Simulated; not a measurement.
**Single-point calculation of SnSi2N2H8**

SnSi2N2H8, computed with RKS B3LYP-D4/def2-TZVPP.

The geometry comes from this level: PBE0-D4/def2-TZVP. Figures and captions count atoms from 1; the log counts them from 0 in places.

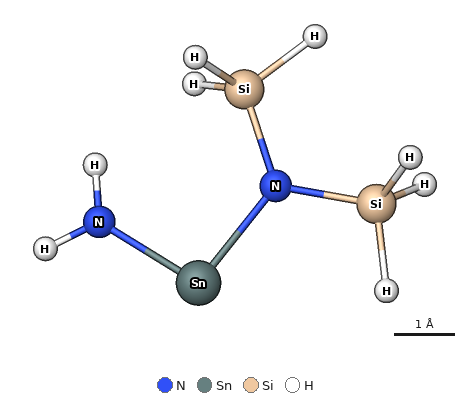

Figure 1. The structure (ball-and-stick view, seen at a tilt). Sticks mark near contacts.

### Results in brief

| quantity | value |
| --- | --- |
| outcome | converged |
| total energy | −24705.0259 eV |
| mean-field energy | −24704.3423 eV |
| dispersion energy | −0.6836 eV |
| SCF solution under orbital rotations | stable |
| HOMO | −6.96 eV |
| LUMO | −2.03 eV |
| largest force (length of the vector) | 0.430 eV/Å |
| dipole moment | 1.97 D |
| hardware | 4 threads of Intel Xeon, 31 GiB of memory available, shared host |
| wall time | 5.5 s (CPU time 19 s) |
| peak memory | 1.2 GiB |

### Input
```yaml
crystal:
  periodic: [false, false, false]
  atoms:
    - {symbol: N, position_ang: [-1.022285, 1.889567, -1.616153]}
    - {symbol: Sn, position_ang: [0.332152, 2.071376, -0.135408]}
    - {symbol: N, position_ang: [0.338490, 0.054693, 0.381344]}
    - {symbol: Si, position_ang: [1.289285, -0.413011, 1.743854]}
    - {symbol: Si, position_ang: [-0.507359, -1.161413, -0.503933]}
    - {symbol: H, position_ang: [-1.557768, 1.073513, -1.872454]}
    - {symbol: H, position_ang: [-1.300082, 2.687015, -2.167361]}
    - {symbol: H, position_ang: [2.343787, -1.403737, 1.388279]}
    - {symbol: H, position_ang: [0.466713, -1.010090, 2.832750]}
    - {symbol: H, position_ang: [1.955336, 0.810296, 2.278403]}
    - {symbol: H, position_ang: [0.032540, -1.331456, -1.881534]}
    - {symbol: H, position_ang: [-1.956367, -0.836252, -0.641402]}
    - {symbol: H, position_ang: [-0.393943, -2.465401, 0.208316]}
basis:
  gaussian: {orbitals: def2-TZVPP}
hamiltonian: {xc: {name: B3LYP}, dispersion: d4}
output: {forces: true, orbitals: {seedname: orbitals}}
```

Run as:
```bash
dft run in.yaml --threads 4 --pin off --events-out ev --progress --plain --max-ram 11315MiB
```

### Output
```
Functional definition: B3LYP
  name "B3LYP"
  cite "Stephens, Devlin, Chabalowski & Frisch, J. Phys. Chem. 98, 11623 (1994) doi:10.1021/j100096a001"
  cite "Becke, Phys. Rev. A 38, 3098 (1988) doi:10.1103/PhysRevA.38.3098"
  cite "Lee, Yang & Parr, Phys. Rev. B 37, 785 (1988) doi:10.1103/PhysRevB.37.785"
  cite "Vosko, Wilk & Nusair, Can. J. Phys. 58, 1200 (1980) doi:10.1139/p80-159"
  parameter a0 = 0.2
  parameter ax = 0.72
  parameter ac = 0.81
  exchange = (1 - a0 - ax)*slater_x + ax*b88_x + a0*exact_x
  correlation = (1 - ac)*vwn_rpa_c + ac*lyp_c
1796 factors; their error is unknown
mean field evaluation 1: about -24685.3272 eV, gradient 9.9e1 eV
mean field evaluation 2: about -24597.3807 eV, gradient 1.9e2 eV
mean field evaluation 4: about -24703.8973 eV, gradient 1.4e1 eV
mean field evaluation 8: about -24704.2583 eV, gradient 2.9e-1 eV
mean field evaluation 16: about -24704.3420 eV, gradient 2.9e-3 eV
mean field -24704.34195680 eV, -907.8678217081 hartree, gradient 3.3e-5 eV, S^2 0.000000; 0 other end points of the search recorded, 0 dependent functions left out
the calculation of the forces begins
reference -24704.34226938 eV, -907.8678331952 hartree; 36, 36 occupied and 272, 272 virtual orbitals, 1796 factors
Total energy: -24705.02586593 eV, -907.8929549049 hartree
Atom 0 at    -1.022285     1.889567    -1.616153 Å, force    -0.198502    -0.030926    -0.214395 eV/Å
Atom 1 at     0.332152     2.071376    -0.135408 Å, force     0.209614     0.344594     0.147694 eV/Å
Atom 2 at     0.338490     0.054693     0.381344 Å, force     0.010822    -0.211971     0.062205 eV/Å
Atom 3 at     1.289285    -0.413011     1.743854 Å, force     0.128963    -0.038222     0.181965 eV/Å
Atom 4 at    -0.507359    -1.161413    -0.503933 Å, force    -0.114710    -0.160408    -0.108462 eV/Å
Atom 5 at    -1.557768     1.073513    -1.872454 Å, force    -0.017840     0.026045    -0.026785 eV/Å
Atom 6 at    -1.300082     2.687015    -2.167361 Å, force    -0.019284    -0.005459    -0.017606 eV/Å
Atom 7 at     2.343787    -1.403737     1.388279 Å, force    -0.067073     0.064039     0.027758 eV/Å
Atom 8 at     0.466713    -1.010090     2.832750 Å, force     0.057872     0.038382    -0.068086 eV/Å
Atom 9 at     1.955336     0.810296     2.278403 Å, force    -0.040567    -0.095089    -0.027417 eV/Å
Atom 10 at     0.032540    -1.331456    -1.881534 Å, force    -0.038365     0.009510     0.093289 eV/Å
Atom 11 at    -1.956367    -0.836252    -0.641402 Å, force     0.102511    -0.024396     0.006094 eV/Å
Atom 12 at    -0.393943    -2.465401     0.208316 Å, force    -0.013442     0.083902    -0.056254 eV/Å
Dipole moment:    -0.101695     0.355400    -0.179745 e Å
```

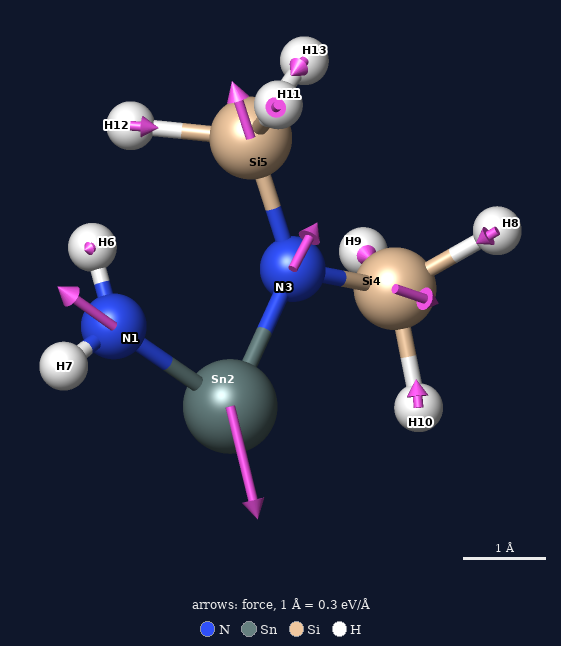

Figure 2. Forces on the atoms as pink arrows (ball-and-stick view, seen at a tilt; atoms are numbered from 1 in the order of the input); the smallest are left out. The largest act on Sn2 (0.43 eV/Å); N1 (0.29 eV/Å); Si4, Si5 (0.23 eV/Å); N3 (0.22 eV/Å). The geometry is not a stationary point of this energy.

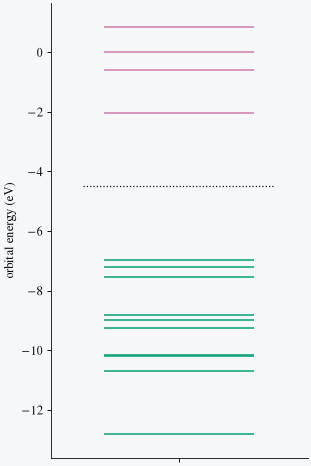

Figure 3. Orbital energies near the frontier; the dotted line parts filled from empty levels, and levels within 0.02 eV of each other stand side by side. Highest filled −6.96 eV, lowest empty −2.03 eV, 4.93 eV apart.
